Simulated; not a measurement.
# Run report: WSi₂, geometry relaxation

System: WSi₂ (I4/mmm, 3 atoms in the cell).
Method: DFT r2SCAN, scalar-relativistic, plane waves, PAW, no spin polarisation.

The structure derives from an entry of the Crystallography Open Database. It belongs to a series of runs on one base structure; here: the database's cell, atoms relaxed. Figures and captions count atoms from 1; the log counts them from 0 in places.

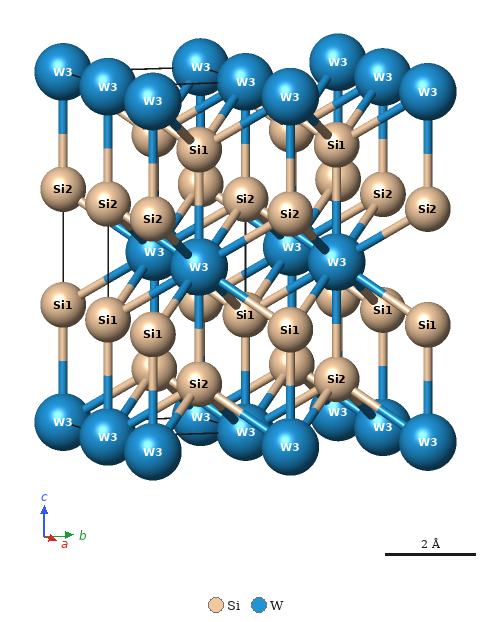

*The starting structure (ball-and-stick view of the cell 2 times as large as that of the calculation, set on its symmetry axes, repeated 2 × 2 × 1, seen slightly off an axis; atoms are numbered from 1 in the order of the input).*

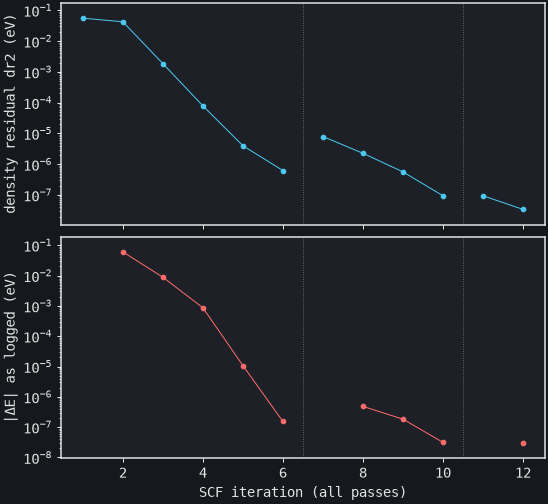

*Convergence of the self-consistent field: density residual dr2 and size of the energy change against the SCF iteration. Dotted lines part the SCF passes that the log prints in full.*

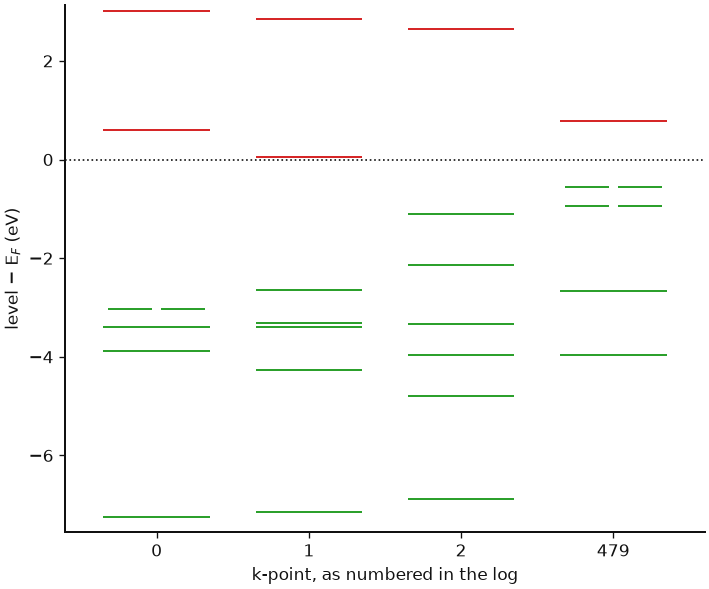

*Kohn–Sham levels near the Fermi level (dotted) at the few k-points that the log prints; levels within 0.02 eV of each other stand side by side.*

The system is metallic on the full mesh.

The input and output of the run follow.

Input file:
```yaml
crystal:
  lattice:
    - [-1.6069, 1.6069, 3.91495]
    - [1.6069, -1.6069, 3.91495]
    - [1.6069, 1.6069, -3.91495]
  atoms:
    - { symbol: Si, position: [0.3347, 0.3347, 0.0] }
    - { symbol: Si, position: [0.6653, 0.6653, 0.0] }
    - { symbol: W, position: [0.0, 0.0, 0.0] }
basis:
  ecutwfc: 500
kpoints:
  mp_grid: { grid: [18, 18, 18] }
hamiltonian:
  xc: r2scan
scf:
  occupations: { method: gaussian, width: 0.1 }
output:
  forces: true
  stress: true
  eigenvalues: true
relax:
  adjacent_minimum: "off"
  f_tol: 0.01
  max_steps: 40
```

Run as:
```bash
dft run input.yaml --threads 1 --pin off --max-ram 2560MiB --backend cpu --events-out ev --progress --plain --runs-dir out
```

Output:
```
Warning: output.stress: scf.convergence.dr2_threshold = 1e-7 eV (the SCF's general default) is looser than the 3e-10 eV advised for a printed stress (1e-10 eV for each atom of the cell: 3). What an SCF threshold leaves in a stress goes as its square root, and in the free energy as the threshold itself, and one threshold admits the most on a small cell: of the crystals measured, under no hybrid functional and no lock of the moments, on runs that ended without the residual-converged pass, on stresses that held no estimate of that error, the worst erred by over 100 MPa in a component at 1e-7 eV an atom and by under 5 at 1e-10. Every solve of this run answers to scf.convergence.dr2_threshold, and the tensor of one is reported: a single SCF on the reported geometry and on this run's grids (its basis.xc_grid and basis.ecutrho_ratio typed), with scf.convergence.dr2_threshold at 3e-10 eV or tighter, prints it and tightens no other solve. Else set scf.convergence.dr2_threshold to 3e-10 eV or tighter. The threshold is an SCF's pass mark: one that does not reach it within its budget of iterations ends unconverged, or closes short of it on a stop that the run arms, and scf.convergence.dr2_threshold's page says what that costs each kind of run
Engine: dft, x86_64-unknown-linux-gnu
Pseudopotentials: kind: paw
Pseudopotential: Si, paw, valence charge 4, recommended cutoff 500 eV (meta_gga), Si.paw
Pseudopotential: W, paw, valence charge 14, recommended cutoff 500 eV (meta_gga), W.paw
Functional definition: r2SCAN
  parameter k0 = 0.174
  parameter k1 = 0.065
  parameter a1 = 4.9479
  exchange = r2scan_x(k0 = k0, k1 = k1, a1 = a1)
  correlation = r2scan_c
Crystal: 3 atoms, lattice volume = 40.436 Å³
Basis set: ecut = 500 eV, 1039 PW (Γ), exchange–correlation on 144×144×144 points (64 copies of the dense FFT grid, shifted against one another)
Bands: 15, of which v1, the nominal top of the filled ones, is band 11 counted from 1 (10 counted from 0)
Symmetry: 16 space group operations
Space group: I4/mmm (ITA 139), of the structure as read, at distance tolerance 3.4e-5 Å
k-points: 480 of 5832
Non-local potential: Si, projectors of the file, l = 0: 2, l = 1: 2, l = 2: 2
Non-local potential: W, projectors of the file, l = 0: 3, l = 1: 2, l = 2: 2, l = 3: 1
PAW form: soft (Blöchl's): semilocal exchange-correlation on the pseudo side does not see the compensation charge
PAW frozen core: Si, regenerated for the run's functional (the file was generated under x = pbe(κ = 0.804, μ = 0.2195149727645171), c = pbe(β = 0.06672455060314922))
PAW frozen core: W, regenerated for the run's functional (the file was generated under x = pbe(κ = 0.804, μ = 0.2195149727645171), c = pbe(β = 0.06672455060314922))
PAW one-centre angular grid: Si, 302 points (default); XC on 160 Gauss nodes
PAW one-centre angular grid: W, 590 points (default); XC on 160 Gauss nodes
Initial density: superposition of atomic densities (neutral atoms: chi_scale 0, normalization atom), corrected by the library's trained network
Initial wavefunctions: pseudopotential atomic-orbital guess
Functional: x = r2scan, c = r2scan; τ floored in thin density (d = 2e-4 eV/Å³)
SCF iter   1: F=—  HF=-11676.315804 eV  |F-HF|=—  |Δ(HF+E_count)|=         —  Δρ=9.55e-3  dr2=5.58e-2  dr2_τ=8.44e-2  ethr=1.77e-3  ⟨swp⟩=5.1  Hψ=41981  notcnv=0
preconditioner: auto → none  [insulator: Δε(μ)=0.122 eV  Ē_g=8.613 eV  σ=0.100 eV  W_gap=0.53  n_scr=10 (ndim 8)  ℏωp=21.8 eV  f_vac=0.000  D(μ)=0.17/eV (n_scr^D=0)  ε∞_Penn≈7.4]
SCF iter   2: F=—  HF=-11676.376407 eV  |F-HF|=—  |Δ(HF+E_count)|=   6.06e-2  Δρ=7.29e-3  dr2=4.26e-2  dr2_τ=5.34e-3  ethr=2.54e-4  ⟨swp⟩=2.0  Hψ=16260  notcnv=0  defer=7
SCF iter   3: F=—  HF=-11676.367533 eV  |F-HF|=—  |Δ(HF+E_count)|=   8.87e-3  Δρ=2.97e-3  dr2=1.87e-3  dr2_τ=1.29e-4  ethr=1.94e-4  ⟨swp⟩=2.3  Hψ=11177  notcnv=0  defer=7
SCF iter   4: F=—  HF=-11676.368405 eV  |F-HF|=—  |Δ(HF+E_count)|=   8.72e-4  Δρ=4.39e-4  dr2=7.91e-5  dr2_τ=2.34e-5  ethr=8.50e-6  ⟨swp⟩=2.8  Hψ=13163  notcnv=0  defer=7
SCF iter   5: F=—  HF=-11676.368395 eV  |F-HF|=—  |Δ(HF+E_count)|=   1.08e-5  Δρ=1.16e-4  dr2=4.01e-6  dr2_τ=6.38e-7  ethr=3.60e-7  ⟨swp⟩=2.2  Hψ=10523  notcnv=0  defer=7
SCF iter   6: F=-11676.368395 eV  HF=-11676.368395 eV  |F-HF|=8.70e-8  |Δ(HF+E_count)|=   1.54e-7  Δρ=4.31e-5  dr2=6.24e-7  dr2_τ=4.99e-8  ethr=1.14e-8  ⟨swp⟩=7.0  Hψ=36754  notcnv=0
SCF 1 converged in 6 iterations: F = -11676.368395 eV  dr2 = 6.24e-7
  greatest PAW one-centre occupation: 0.999 electrons in one spin orbital (limit 2), on the W atom at site 2 (counted from 0), in its partial waves of l = 0
relax step   1: F+E_penalty+E_count = -11676.36839480 eV  Δ(F+E_penalty+E_count) = +0.000e0 eV  max|allowed force component| = 3.626e-2 eV/Å  Δτ_max = 0.0000 Å  (6 SCF iters, dr2 threshold 2.50e-6 eV, accepted)
Initial density: handed on by an earlier stage of this run
Initial wavefunctions: those handed on with the density
iter 1 solved again at ethr=3.76e-8 eV; its pass at ethr=3.10e-3 eV (dr2=8.27e-6 eV) is discarded
SCF iter   1: F=—  HF=-11676.368458 eV  |F-HF|=—  |Δ(HF+E_count)|=         —  Δρ=1.24e-4  dr2=7.97e-6  dr2_τ=1.32e-6  ethr=3.76e-8  ⟨swp⟩=2.0  Hψ=28454  notcnv=0
preconditioner: auto → none  [insulator: Δε(μ)=0.112 eV  Ē_g=8.641 eV  σ=0.100 eV  W_gap=0.50  n_scr=10 (ndim 8)  ℏωp=21.8 eV  f_vac=0.000  D(μ)=0.17/eV (n_scr^D=0)  ε∞_Penn≈7.4]
SCF iter   2: F=—  HF=-11676.368458 eV  |F-HF|=—  |Δ(HF+E_count)|=   4.85e-7  Δρ=7.06e-5  dr2=2.27e-6  dr2_τ=1.85e-7  ethr=3.62e-8  ⟨swp⟩=2.0  Hψ=10364  notcnv=0
SCF iter   3: F=—  HF=-11676.368458 eV  |F-HF|=—  |Δ(HF+E_count)|=   1.84e-7  Δρ=4.33e-5  dr2=5.66e-7  dr2_τ=9.67e-8  ethr=1.03e-8  ⟨swp⟩=2.1  Hψ=10549  notcnv=0
SCF iter   4: F=-11676.368458 eV  HF=-11676.368458 eV  |F-HF|=1.55e-8  |Δ(HF+E_count)|=   3.15e-8  Δρ=2.14e-5  dr2=9.49e-8  dr2_τ=3.26e-9  ethr=4.55e-10  ⟨swp⟩=3.4  Hψ=26942  notcnv=0
SCF 2 converged in 4 iterations: F = -11676.368458 eV  dr2 = 9.49e-8
relax step   2: F+E_penalty+E_count = -11676.36845812 eV  Δ(F+E_penalty+E_count) = -6.332e-5 eV  max|allowed force component| = 4.299e-3 eV/Å  Δτ_max = 0.0015 Å  (4 SCF iters, accepted)
iter 1 solved again at ethr=4.31e-10 eV; its pass at ethr=3.10e-3 eV (dr2=9.48e-8 eV) is discarded
SCF iter   1: F=—  HF=-11676.368458 eV  |F-HF|=—  |Δ(HF+E_count)|=         —  Δρ=2.14e-5  dr2=9.49e-8  dr2_τ=3.26e-9  ethr=4.31e-10  ⟨swp⟩=1.0  Hψ=37359  notcnv=0
SCF iter   2: F=-11676.368458 eV  HF=-11676.368458 eV  |F-HF|=1.46e-9  |Δ(HF+E_count)|=   2.97e-8  Δρ=1.18e-5  dr2=3.41e-8  dr2_τ=2.38e-9  ethr=4.31e-10  ⟨swp⟩=4.6  Hψ=23604  notcnv=0
SCF 3 converged in 2 iterations: F = -11676.368458 eV  dr2 = 3.41e-8
SCF converged after 2 iterations
Free energy (F): -11676.368458 eV
Harris-Foulkes:  -11676.368458 eV  (|F-HF|=1.46e-9)
Internal energy: -11676.367621 eV  (E = F + TS)
E sigma→0 (E₀):  -11676.368039 eV
Entropy (-TS):   -0.000837 eV (-0.279 meV/atom)
Fermi energy:    16.722426 eV
--- Per-component energies (eV) ---
  E_band       = -96.428900
  E_kinetic    = 542.235665
  E_local      = -947.075223  (includes V_loc(G=0)·N_el)
  E_nonlocal   = 49.182155
  E_hartree    = 373.519040
  E_xc         = -356.595743
  E_vxc        = -366.864122  (∫ρ·V_xc dr)
  E_paw        = -9632.527526  (= ΣΔE_a)
  E_vpaw       = -138.978987  (= ΣTr[D̂ρ^β])
  E_aug_tail   = -0.000047  (compensation charges beyond the density's cutoff)
  E_vtau       = 18.029038  (kinetic-family band-sum trace: ∫τ·v_τ [+ j·A + Jᵃ·Aᵃ] dr)
  E_ewald      = -1704.365127
  E_core_change = -0.740815  (= ΣΔE_core)
  E_smearing   = -0.000837  (= −TS)
  E_closure    = 0.000000  (closes the sum)
  Σ components = -11676.368458   (vs F -11676.368458, Δ=0.00e0)
--- Forces (eV/Å), atoms counted from 1 ---
  atom   1  Si    -0.00000000     0.00000000     0.00427267
  atom   2  Si    -0.00000000     0.00000000    -0.00427267
  atom   3  W      0.00000000     0.00000000     0.00000000
  max |Σ_I F_I| component: 2.78e-17 eV/Å
--- Stress (GPa, compression-positive) ---
       -0.751130       0.000000      -0.000000
        0.000000      -0.751130       0.000000
        0.000000       0.000000      -2.015631
  P = ⅓ Tr σ = -1.1726 GPa (-11.726 kbar)
--- Band table (eV; the first three rows and the last of 480) ---
  k-point 0: bands = ["-58.9653", "-22.6405", "-22.6066", "-22.6066", "1.8656", "9.4773", "12.8456", "13.3181", "13.6825", "13.6825", "17.3119", "19.7431", "19.8795", "19.9119", "19.9119"]
  k-point 1: bands = ["-58.9648", "-22.6391", "-22.6136", "-22.6127", "1.9717", "9.5728", "12.4648", "13.3345", "13.4084", "14.0728", "16.7736", "19.5815", "19.9979", "20.0422", "20.2005"]
  k-point 2: bands = ["-58.9633", "-22.6351", "-22.6334", "-22.6301", "2.2853", "9.8424", "11.9198", "12.7522", "13.3895", "14.5825", "15.6175", "19.3685", "20.2244", "20.2964", "20.8364"]
  k-point 479: bands = ["-58.9651", "-22.6607", "-22.6081", "-22.6081", "4.2820", "5.0657", "12.7597", "14.0551", "15.7742", "15.7742", "16.1707", "16.1707", "17.4986", "21.5682", "22.2153"]
--- Relaxed structure (2 steps of the walk, 2 accepted, 0 SCFs on fresh bases) ---
  F+E_penalty+E_count = -11676.36845812 eV   max|allowed force component| = 4.299e-3 eV/Å
  atoms:
    - { symbol: Si, position: [0.3348958067614242, 0.3348958067614242, -3.8234595434052045e-36] }
    - { symbol: Si, position: [0.665104193238576, 0.665104193238576, -3.706414863505045e-36] }
    - { symbol: W, position: [-2.769389577096782e-20, -2.7693895770967813e-20, 7.52987440691025e-36] }
```

Trajectory as extended XYZ (Å, eV, eV/Å), 2 frames, from step=1 to step=2:
```
3
Lattice="-1.6069 1.6069 3.9150 1.6069 -1.6069 3.9150 1.6069 1.6069 -3.9150" Properties=species:S:1:pos:R:3:forces:R:3 step=1 energy=-11676.36839
Si    0.0000    0.0000    2.6207    0.0000   0.0000   0.0363
Si    0.0000    0.0000    5.2092    0.0000   0.0000  -0.0363
W     0.0000    0.0000    0.0000    0.0000   0.0000   0.0000
3
Lattice="-1.6069 1.6069 3.9150 1.6069 -1.6069 3.9150 1.6069 1.6069 -3.9150" Properties=species:S:1:pos:R:3:forces:R:3 step=2 energy=-11676.36846
Si    0.0000    0.0000    2.6222    0.0000   0.0000   0.0043
Si    0.0000    0.0000    5.2077    0.0000   0.0000  -0.0043
W     0.0000    0.0000    0.0000    0.0000   0.0000   0.0000
```

Key numbers:

- outcome: converged
- space group (tolerance 0.01 Å): I4/mmm (139)
- electrons treated: 22
- free energy: −11676.3685 eV
- Fermi energy: 16.722 eV
- gap on the k-point mesh: none (metallic)
- pressure: −1.17 GPa
- final volume: 40.44 Å³
- largest force (length of the vector) at the end: 0.004 eV/Å
- final cell: a = 4.527 Å, b = 4.527 Å, c = 4.527 Å, α = 138.42°, β = 138.42°, γ = 60.27°
- hardware: 1 thread of Intel Xeon (Sapphire Rapids), 192 GiB of memory available, shared host
- wall time: 89 s
- peak memory: 0.85 GiB

Notes:

The program warns: the SCF threshold is looser than advised for the printed stress. Spin–orbit coupling is left out, which matters for W.
